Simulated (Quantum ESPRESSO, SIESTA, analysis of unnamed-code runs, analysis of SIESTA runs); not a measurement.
# Si_i (4-fold void) in SiC (F-43m): levels and formation energies (SIESTA), part 3 of 3

Question: at which Fermi levels does Si_i (4-fold void) in SiC (F-43m) change its charge? Model: a cell of 54 host atoms with 1 Si put in.

SIESTA 5.4.2; SIESTA numerical-orbital DFT, PBEsol, DZP basis, PseudoDojo 0.4.1 potentials converted to PSML; charged supercells in a uniform background, point-charge correction with alignment at far sites.

So far. Step 2 (Band edges): The gap at this level is 1.23 eV.

**3. Relaxing each charge state (continued)**

Level of this step: SIESTA numerical-orbital DFT, PBEsol, DZP basis, PseudoDojo 0.4.1 potentials converted to PSML; relaxation of all atoms of a defect supercell at fixed charge in a uniform background (SIESTA).

The states that were run, at 2×2×2 shifted by half a step, on 1 MPI rank of Arm Neoverse V1, shared host:

```tsv
charge	moment (μB)	outcome	structures computed	largest displacement of a host atom from its site (Å)	lowest empty less highest filled level (eV)
0	0	converged	16	0.28	-0.13
+3	1	converged	10	0.28	0.09
+4	0	converged	9	0.27	1.20
+1	1	converged	17	0.28	-0.12
+2	0	converged	33	0.28	0.90
```

At charge 0 and +1 filled and empty levels, counted over both spins and all k-points, touch or overlap: the last carrier shares a level or a band, or the held moment keeps an electron of one spin above an empty level of the other.

Against the host's sites the lattice moves most at charge +1 (0.28 Å); the smallest move among the states is 0.27 Å.

**4. Corrections and levels**

A charged cell interacts with its images and the background. The point-charge term, screened by the static dielectric constant, takes that out, and the potential far from the defect is aligned with the host's. Chemical potentials: C (diamond) and Si (diamond), run alike.

By state, in eV; the first energy still holds the atoms taken out or put in:

```tsv
charge	moment (μB)	energy over the host, electrons at the valence top	point-charge term	potential shift at far sites	its spread	correction
0	0	-104.252	0.000	-	-	0.000
+1	1	-106.243	0.241	-0.097	0.110	0.144
+2	0	-108.217	0.964	-0.160	0.113	0.644
+3	1	-109.279	2.170	-0.199	0.117	1.574
+4	0	-110.296	3.857	-0.236	0.120	2.913
```

Potentials at atomic sites for charge +1, some of the atoms; distances and the model charge refer to the site on which the defect was built:

```tsv
atom	distance from that site (Å)	potential less the host's (eV)	point-charge model (eV)
Si33	2.149	-1.136	-0.184
C20	2.165	-0.508	-0.179
Si49	3.635	0.021	0.036
Si7	3.640	0.019	0.036
Si9	3.645	0.010	0.037
C8	3.797	-0.021	0.044
Si27	4.755	-0.199	0.067
Si39	4.763	-0.205	0.067
C46	4.890	-0.011	0.076
C12	4.891	-0.006	0.076
Si53	5.683	0.160	0.099
```

Over the charge states the far sites scatter by a standard deviation of up to 0.12 eV about the model, a measure of how poorly the alignment is known.

Limit set by the element alone; other compounds of these elements are not counted. Chemical potentials from the elements' reference states: C 0.00 eV, Si -0.50 eV. Formation energy by charge state (C-rich; gap 1.23 eV):

```tsv
charge	at valence top (eV)	at conduction bottom (eV)	correction included (eV)
+4	8.14	13.08	2.91
+3	7.82	11.52	1.57
+2	7.95	10.42	0.64
+1	9.43	10.66	0.14
0	11.27	11.27	0.00
```

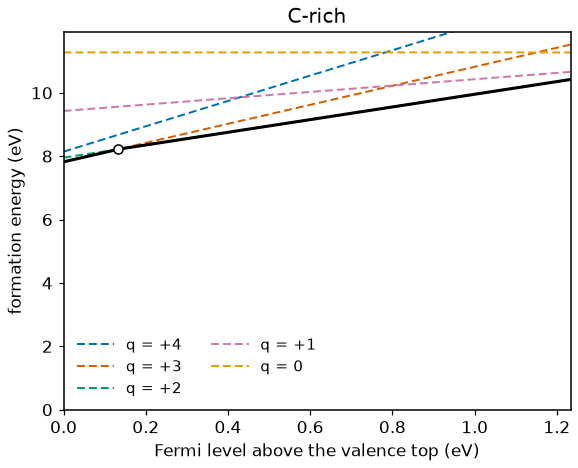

Formation energy against Fermi level; the thick line follows the lowest charge state and circles mark the transition levels.

Limit set by the element alone; other compounds of these elements are not counted. Chemical potentials from the elements' reference states: Si 0.00 eV, C -0.50 eV. Formation energies (Si-rich), with the Fermi level at the valence top and at the conduction bottom (gap 1.23 eV):

```tsv
charge	at valence top (eV)	at conduction bottom (eV)	correction included (eV)
+4	7.64	12.58	2.91
+3	7.32	11.02	1.57
+2	7.45	9.92	0.64
+1	8.93	10.16	0.14
0	10.77	10.77	0.00
```

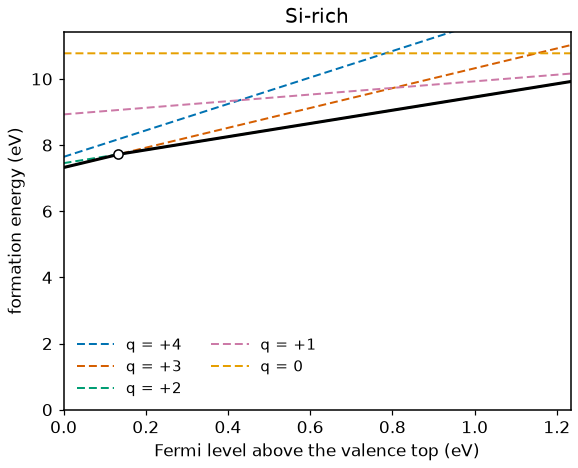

Formation energy against Fermi level; the thick line follows the lowest charge state and circles mark the transition levels.

So at this level: (+4/+3) at -0.32 eV (1.02 without the correction), (+3/+2) at 0.13 eV (1.06 without the correction), (+2/+1) at 1.47 eV (1.97 without the correction) and (+1/0) at 1.85 eV (1.99 without the correction), in a gap of 1.23 eV. (+4/+3), (+2/+1) and (+1/0) lie outside the gap, so the charge beyond is not the lowest at any Fermi level in the gap, within the error of the correction.

Charge transition levels, in eV, zero at the valence-band top of the host:

```tsv
	conduction bottom	valence top
Si_i (4-fold void)	1.23	0.00
```

```tsv
	level	energy (eV)
Si_i (4-fold void)	(+4/+3)	-0.32
Si_i (4-fold void)	(+3/+2)	0.13
Si_i (4-fold void)	(+2/+1)	1.47
```

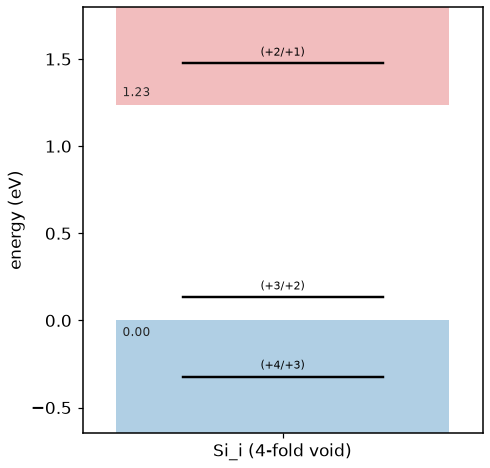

Charge transition levels. Shaded: valence and conduction bands.

**5. What came out**

* gap of the host (SIESTA, PBEsol): 1.23 eV
* level (plus 3/plus 2), SIESTA, PBEsol, DZP, 2×2×2: 0.13 eV above the valence top

In words: At the level trusted most (SIESTA, PBEsol, DZP, 2×2×2) the charge changes at 0.13 eV (+3/+2) above the valence top, in a gap of 1.23 eV. (+3/+2) lies within 0.15 eV of a band edge, so whether the charge beyond is stable at all is within the error of the correction. Of the charges placed (0, +1, +2, +3 and +4), the lowest changes at 0.13 eV (+3/+2) above the valence top, in a gap of 1.23 eV. (+4/+3), (+2/+1) and (+1/0) reach a band edge before or after the correction; the carrier may then sit in a band, where the point-charge correction doesn't apply and the value depends on how these k-points fill the band, which is not corrected here. Only the charges 0, +1, +2, +3 and +4 were placed; others may be stable too. Keep in mind: PBEsol makes the gap too small and tends to spread out bound carriers.

Comparison with the measured values:

```
                         quantity  measured  PBEsol PseudoDojo, SIESTA
band gap (gap on the k-mesh) (eV)       2.4            1.23 (-1.17 eV)
```

Measured values from pmc:7200658 (2020).

How well it matches: The band gap is off by -1.17 eV. Local and semilocal functionals usually give gaps below the measured ones. The computed gap is read on a k-mesh, which can miss the band edges. Zero-point and thermal motion shift the measured gap.

[Logs are printed without paths, hosts, clocks, repeated set-up lines and the standing remarks that a program may print on its own settings, such as how far it seeks lower states.]

[Hosts, paths, dates, database ids (printed as entryN), source tags and the programs' standing remarks are cut or masked in the printed files.]

[For some hosts the program warned that the k-mesh of the response run may be too coarse for force constants and the static dielectric constant; such warnings are not shown here.]

[Charge tables in the logs are Mulliken or Hirshfeld populations, whose sizes and signs can differ; where basis functions stand at a vacancy, SIESTA counts their charge against the missing atom's valence.]

[In relaxation paths of CP2K, step 0 can be the structure after the first move, since the trajectory file begins there, and the last row can be the final structure solved once more.]

[This study's Quantum ESPRESSO runs used version 7.5.]
